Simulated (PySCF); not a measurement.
**AlS: changing the method**

Starting from one script, swap the method and compare what comes out for AlS.

Method: method and basis as typed in the scripts; program: PySCF 2.14.0.

## (1) The starting structure

AlS: 2 atoms, charge 0, spin multiplicity 2.

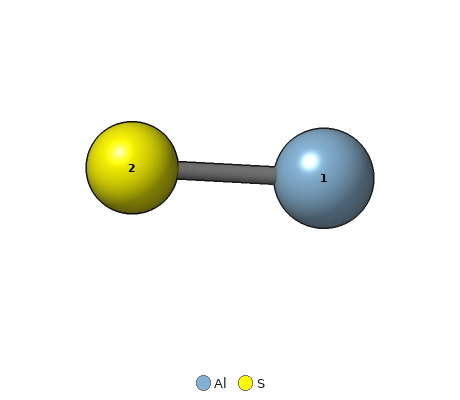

The starting geometry (aluminium light blue, sulfur yellow); atoms are numbered from 1 in the order of the file.

## (2) The run that the others are compared with

input.py

```python
from pyscf import gto, dft, tdscf

mol = gto.M(
    atom='Al 0 0 0; S 0 0 2.06',
    basis='crenbl',
    ecp={'Al': 'crenbl', 'S': 'crenbl'},
    charge=0,
    spin=1,
    symmetry=True,
    verbose=4,
)
mf = dft.UKS(mol, xc='pw6b95')
mf.kernel()
td = tdscf.TDA(mf)
td.nstates = 6
td.kernel()
td.analyze(verbose=3)
mf.dip_moment()
print('orbital energies (hartree):', [e[max(0, n-3):n+3].round(4) for e, n in zip(mf.mo_energy, mol.nelec)])
```

Launch:

```sh
$ OMP_NUM_THREADS=1 python input.py
```

What it wrote (excerpt; [...] marks lines left out):

```text
[lines on the frontier levels of each cycle are left out]
PySCF version 2.14.0

[INPUT] verbose = 4
[INPUT] num. atoms = 2
[INPUT] num. electrons = 9
[INPUT] charge = 0
[INPUT] spin (= nelec alpha-beta = 2S) = 1
[INPUT] symmetry True subgroup None
[INPUT] Mole.unit = angstrom
[INPUT] Symbol           X                Y                Z      unit          X                Y                Z       unit  Magmom
[INPUT]  1 Al     0.000000000000   0.000000000000   0.000000000000 AA    0.000000000000   0.000000000000   0.000000000000 Bohr   0.0
[INPUT]  2 S      0.000000000000   0.000000000000   2.060000000000 AA    0.000000000000   0.000000000000   3.892835816604 Bohr   0.0

nuclear repulsion = 4.62387854201942
point group symmetry = Coov
symmetry origin: [0.         0.         2.14777149]
symmetry axis x: [1. 0. 0.]
symmetry axis y: [0. 1. 0.]
symmetry axis z: [0. 0. 1.]
num. orbitals of irrep A1 = 16
num. orbitals of irrep E1x = 8
num. orbitals of irrep E1y = 8
number of shells = 16
number of NR pGTOs = 32
number of NR cGTOs = 32
basis = crenbl
ecp = {'Al': 'crenbl', 'S': 'crenbl'}

******** <class 'pyscf.dft.uks_symm.SymAdaptedUKS'> ********
method = SymAdaptedUKS
initial guess = minao
damping factor = 0
level_shift factor = 0
DIIS = <class 'pyscf.scf.diis.CDIIS'>
diis_start_cycle = 1
diis_space = 8
diis_damp = 0
SCF conv_tol = 1e-09
SCF conv_tol_grad = None
SCF max_cycles = 50
direct_scf = True
direct_scf_tol = 1e-13
number electrons alpha = 5  beta = 4
XC library pyscf.dft.libxc version 7.0.0
    S. Lehtola, C. Steigemann, M. J.T. Oliveira, and M. A.L. Marques.,  SoftwareX 7, 1–5 (2018)
XC functionals = pw6b95
    Y. Zhao and D. G. Truhlar.,  J. Phys. Chem. A 109, 5656 (2005)
radial grids:
    Treutler-Ahlrichs [JCP 102, 346 (1995); DOI:10.1063/1.469408] (M4) radial grids

becke partition: Becke, JCP 88, 2547 (1988); DOI:10.1063/1.454033
pruning grids: <function nwchem_prune>
grids dens level: 3
symmetrized grids: True
atomic radii adjust function: <function treutler_atomic_radii_adjust>
small_rho_cutoff = 0
Freeze 0 electrons in irreps []
    9 free electrons in irreps A1 E1x E1y
Set gradient conv threshold to 3.16228e-05
tot grids = 38064
init E= -0.211021582318781

cycle= 1 E= -11.9985129797096  delta_E= -11.8  |g|= 0.346  |ddm|= 1.64
cycle= 2 E= -10.6477657658509  delta_E= 1.35  |g|= 1.21  |ddm|= 1.77
cycle= 3 E= -12.1290993377003  delta_E= -1.48  |g|= 0.0537  |ddm|= 1.32
cycle= 4 E= -12.1309155828959  delta_E= -0.00182  |g|= 0.022  |ddm|= 0.0881
cycle= 5 E= -12.1314350334099  delta_E= -0.000519  |g|= 0.00402  |ddm|= 0.0307
cycle= 6 E= -12.1314535719662  delta_E= -1.85e-05  |g|= 0.000512  |ddm|= 0.00762
cycle= 7 E= -12.1314544832457  delta_E= -9.11e-07  |g|= 0.000264  |ddm|= 0.00181
cycle= 8 E= -12.1314549113485  delta_E= -4.28e-07  |g|= 0.000126  |ddm|= 0.002
cycle= 9 E= -12.1314549362846  delta_E= -2.49e-08  |g|= 1.04e-05  |ddm|= 0.000392
cycle= 10 E= -12.1314549364935  delta_E= -2.09e-10  |g|= 1.57e-06  |ddm|= 4.38e-05
Extra cycle  E= -12.1314549364889  delta_E= 4.59e-12  |g|= 3.07e-06  |ddm|= 6.56e-06
converged SCF energy = -12.1314549364889  <S^2> = 0.75573769  2S+1 = 2.0057295

******** <class 'pyscf.tdscf.uks.TDA'> for <class 'pyscf.dft.uks_symm.SymAdaptedUKS'> ********
nstates = 6
deg_eia_thresh = 1.000e-03
wfnsym = None
conv_tol = 1e-05
eigh lindep = 1e-12
eigh level_shift = 0
eigh max_cycle = 100

Excitation energies (eV)
[0.88421539 0.88421539 3.16932799 3.77716586 3.7771794  3.78581912]

** Excitation energies and oscillator strengths **
Excited State   1:  E1y      0.88422 eV   1402.19 nm  f=0.0032
Excited State   2:  E1x      0.88422 eV   1402.19 nm  f=0.0032
Excited State   3:   A1      3.16933 eV    391.20 nm  f=0.0163
Excited State   4:  ???      3.77717 eV    328.25 nm  f=0.0000
Excited State   5:   A1      3.77718 eV    328.25 nm  f=0.0000
Excited State   6:   A1      3.78582 eV    327.50 nm  f=0.0143
Dipole moment(X, Y, Z, Debye):  0.00000,  0.00000, -4.05998
orbital energies (hartree): [array([-0.2726, -0.2687, -0.2687, -0.0606, -0.0606,  0.0302]), array([-0.349 , -0.2637, -0.2637, -0.1627, -0.0456, -0.0456])]
```

It took 26 s on 1 thread of Arm Neoverse V2, shared host; peak memory 0.23 GiB.

It gives: E(SCF) = -12.131455 Eh, 10 cycles, ⟨S²⟩ = 0.756, μ = 4.06 D, excitations 0.88, 0.88, 3.17, 3.78, 3.78 eV.

The bond length is a typed value, not an optimised one.

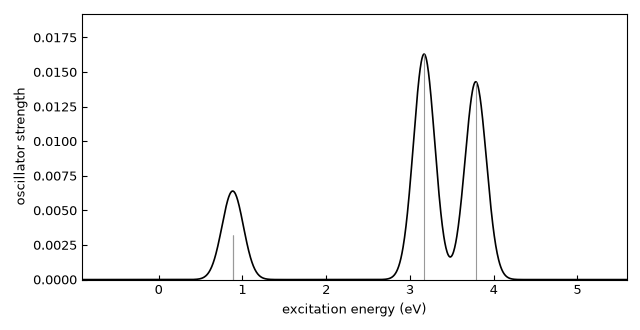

Spectrum from the printed roots. Lines are broadened to a width of 0.30 eV (Gaussian).

## (3) B3lyp

Variant 1 changes functional: pw6b95 → b3lyp.

input.py, as its differences from that of step 2:

```diff
@@ -11,3 +11,3 @@
 )
-mf = dft.UKS(mol, xc='pw6b95')
+mf = dft.UKS(mol, xc='b3lyp')
 mf.kernel()
```

Launch:

```sh
$ OMP_NUM_THREADS=1 python input.py
```

What it wrote (excerpt; [...] marks lines left out):

```text
[lines on the frontier levels of each cycle are left out]
[... 45 set-up lines left out, the same as in an earlier log ...]
XC functionals = b3lyp
    P. J. Stephens, F. J. Devlin, C. F. Chabalowski, and M. J. Frisch.,  J. Phys. Chem. 98, 11623 (1994)
[... 13 set-up lines left out, the same as in an earlier log ...]
init E= -0.224217136291064

cycle= 1 E= -11.9614605673691  delta_E= -11.7  |g|= 0.544  |ddm|= 1.63
cycle= 2 E= -10.0228434640795  delta_E= 1.94  |g|= 1.33  |ddm|= 2.05
cycle= 3 E= -12.1197440568072  delta_E= -2.1  |g|= 0.157  |ddm|= 1.84
cycle= 4 E= -12.1507632028972  delta_E= -0.031  |g|= 0.0161  |ddm|= 0.326
cycle= 5 E= -12.1510632083087  delta_E= -0.0003  |g|= 0.00962  |ddm|= 0.0431
cycle= 6 E= -12.1511465722144  delta_E= -8.34e-05  |g|= 0.00442  |ddm|= 0.0137
cycle= 7 E= -12.1511757840142  delta_E= -2.92e-05  |g|= 0.000458  |ddm|= 0.0119
cycle= 8 E= -12.1511770722024  delta_E= -1.29e-06  |g|= 0.000222  |ddm|= 0.00355
cycle= 9 E= -12.1511771746697  delta_E= -1.02e-07  |g|= 2.11e-05  |ddm|= 0.000759
cycle= 10 E= -12.1511771757929  delta_E= -1.12e-09  |g|= 6.01e-06  |ddm|= 9.37e-05
cycle= 11 E= -12.1511771758515  delta_E= -5.87e-11  |g|= 1.87e-07  |ddm|= 2.21e-05
Extra cycle  E= -12.1511771758516  delta_E= -4.62e-14  |g|= 2.41e-07  |ddm|= 8.39e-07
converged SCF energy = -12.1511771758516  <S^2> = 0.75576104  2S+1 = 2.0057528

******** <class 'pyscf.tdscf.uks.TDA'> for <class 'pyscf.dft.uks_symm.SymAdaptedUKS'> ********
nstates = 6
deg_eia_thresh = 1.000e-03
wfnsym = None
conv_tol = 1e-05
eigh lindep = 1e-12
eigh level_shift = 0
eigh max_cycle = 100

Excitation energies (eV)
[0.91880548 0.91880548 3.1933532  3.70541984 3.70542044 3.72780781]

** Excitation energies and oscillator strengths **
Excited State   1:  E1y      0.91881 eV   1349.41 nm  f=0.0036
Excited State   2:  E1x      0.91881 eV   1349.41 nm  f=0.0036
Excited State   3:   A1      3.19335 eV    388.26 nm  f=0.0150
Excited State   4:   A1      3.70542 eV    334.60 nm  f=0.0000
Excited State   5:  ???      3.70542 eV    334.60 nm  f=0.0000
Excited State   6:   A1      3.72781 eV    332.59 nm  f=0.0140
Dipole moment(X, Y, Z, Debye):  0.00000,  0.00000, -3.98875
orbital energies (hartree): [array([-0.2651, -0.259 , -0.259 , -0.0677, -0.0677,  0.0228]), array([-0.3428, -0.2541, -0.2541, -0.1688, -0.0532, -0.0532])]
```

It took 9.4 s on 1 thread of Arm Neoverse V2, shared host.

Outcome: E(SCF) = -12.151177 Eh, 11 cycles, ⟨S²⟩ = 0.756, μ = 3.99 D, excitations 0.92, 0.92, 3.19, 3.71, 3.71 eV.

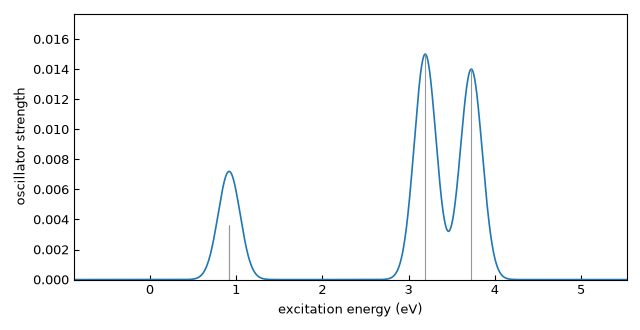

The absorption lines that the run found. Lines are broadened to a width of 0.30 eV (Gaussian).

## (4) M062x

Variant 2 changes functional: pw6b95 → m062x.

input.py, as its differences from that of step 2:

```diff
@@ -11,3 +11,3 @@
 )
-mf = dft.UKS(mol, xc='pw6b95')
+mf = dft.UKS(mol, xc='m062x')
 mf.kernel()
```

Launch:

```sh
$ OMP_NUM_THREADS=1 python input.py
```

What it wrote (excerpt; [...] marks lines left out):

```text
[lines on the frontier levels of each cycle are left out]
[... 45 set-up lines left out, the same as in an earlier log ...]
XC functionals = m062x
    Y. Zhao and D. G. Truhlar.,  Theor. Chem. Acc. 120, 215 (2008)
    Y. Zhao and D. G. Truhlar.,  Theor. Chem. Acc. 120, 215 (2008)
[... 13 set-up lines left out, the same as in an earlier log ...]
init E= -0.152666871805784

cycle= 1 E= -11.9785057638604  delta_E= -11.8  |g|= 0.328  |ddm|= 1.65
cycle= 2 E= -11.4487720792201  delta_E= 0.53  |g|= 0.858  |ddm|= 1.37
cycle= 3 E= -12.0896037757807  delta_E= -0.641  |g|= 0.0313  |ddm|= 0.894
cycle= 4 E= -12.090610747294  delta_E= -0.00101  |g|= 0.00563  |ddm|= 0.0798
cycle= 5 E= -12.0906657878848  delta_E= -5.5e-05  |g|= 0.00116  |ddm|= 0.0177
cycle= 6 E= -12.090669691511  delta_E= -3.9e-06  |g|= 0.000423  |ddm|= 0.00653
cycle= 7 E= -12.0906702784104  delta_E= -5.87e-07  |g|= 0.000196  |ddm|= 0.0017
cycle= 8 E= -12.0906705184484  delta_E= -2.4e-07  |g|= 4.49e-05  |ddm|= 0.00146
cycle= 9 E= -12.0906705349798  delta_E= -1.65e-08  |g|= 5.19e-06  |ddm|= 0.000449
cycle= 10 E= -12.0906705351229  delta_E= -1.43e-10  |g|= 1.21e-06  |ddm|= 3.48e-05
Extra cycle  E= -12.090670535126  delta_E= -3.11e-12  |g|= 1.1e-06  |ddm|= 4.86e-06
converged SCF energy = -12.090670535126  <S^2> = 0.75298247  2S+1 = 2.0029802

******** <class 'pyscf.tdscf.uks.TDA'> for <class 'pyscf.dft.uks_symm.SymAdaptedUKS'> ********
nstates = 6
deg_eia_thresh = 1.000e-03
wfnsym = None
conv_tol = 1e-05
eigh lindep = 1e-12
eigh level_shift = 0
eigh max_cycle = 100

Excitation energies (eV)
[0.60898216 0.60898216 3.10135548 3.94829995 3.98980211 3.98980211]

** Excitation energies and oscillator strengths **
Excited State   1:  E1y      0.60898 eV   2035.92 nm  f=0.0020
Excited State   2:  E1x      0.60898 eV   2035.92 nm  f=0.0020
Excited State   3:   A1      3.10136 eV    399.77 nm  f=0.0346
Excited State   4:   A1      3.94830 eV    314.02 nm  f=0.0016
Excited State   5:  E1y      3.98980 eV    310.75 nm  f=0.0425
Excited State   6:  E1x      3.98980 eV    310.75 nm  f=0.0425
Dipole moment(X, Y, Z, Debye):  0.00000,  0.00000, -4.42575
orbital energies (hartree): [array([-0.3052, -0.3052, -0.2984, -0.034 , -0.034 ,  0.0548]), array([-0.3793, -0.296 , -0.296 , -0.1517, -0.0291, -0.0291])]
```

Run time: 31 s. Hardware: 1 thread of Arm Neoverse V2, shared host; peak memory 0.23 GiB.

This run: E(SCF) = -12.090671 Eh, 10 cycles, ⟨S²⟩ = 0.753, μ = 4.43 D, excitations 0.61, 0.61, 3.10, 3.95, 3.99 eV.

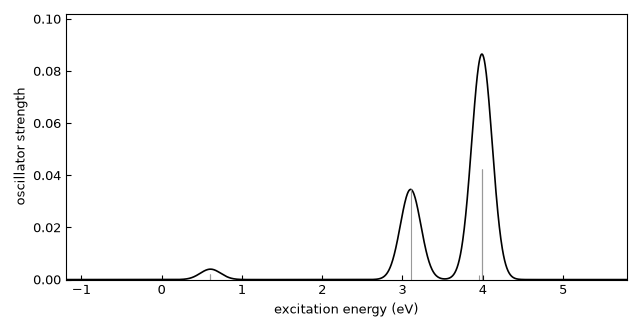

Spectrum from the printed roots. Lines are broadened to a width of 0.30 eV (Gaussian).

## (5) All runs together

| run | E(SCF) (hartree) | from base (eV) | cycles | gap, α spin (eV) | SCF dipole (D) | after the SCF |
| --- | --- | --- | --- | --- | --- | --- |
| base | -12.131455 | 0 | 10 | 5.66 | 4.06 | lowest root found 0.88 eV |
| b3lyp | -12.151177 | not comparable | 11 | 5.21 | 3.99 | lowest root found 0.92 eV |
| m062x | -12.090671 | not comparable | 10 | 7.19 | 4.43 | lowest root found 0.61 eV |

Wall time on 1 thread of Arm Neoverse V2, shared host, start-up included: base 26 s; b3lyp 9.4 s; m062x 31 s.

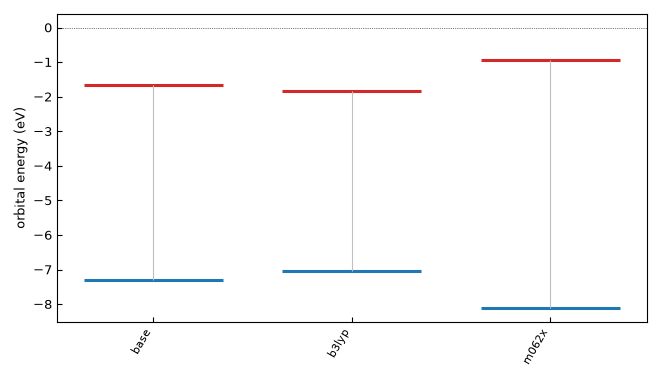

Frontier levels by run: filled blue, empty red. Open-shell runs show the α spin alone.

The α-spin gap between the frontier levels is 5.2 eV with b3lyp (20 % exact exchange) and 7.2 eV with m062x (54 %): exact exchange opens it. A lower total energy from another functional means nothing by itself.
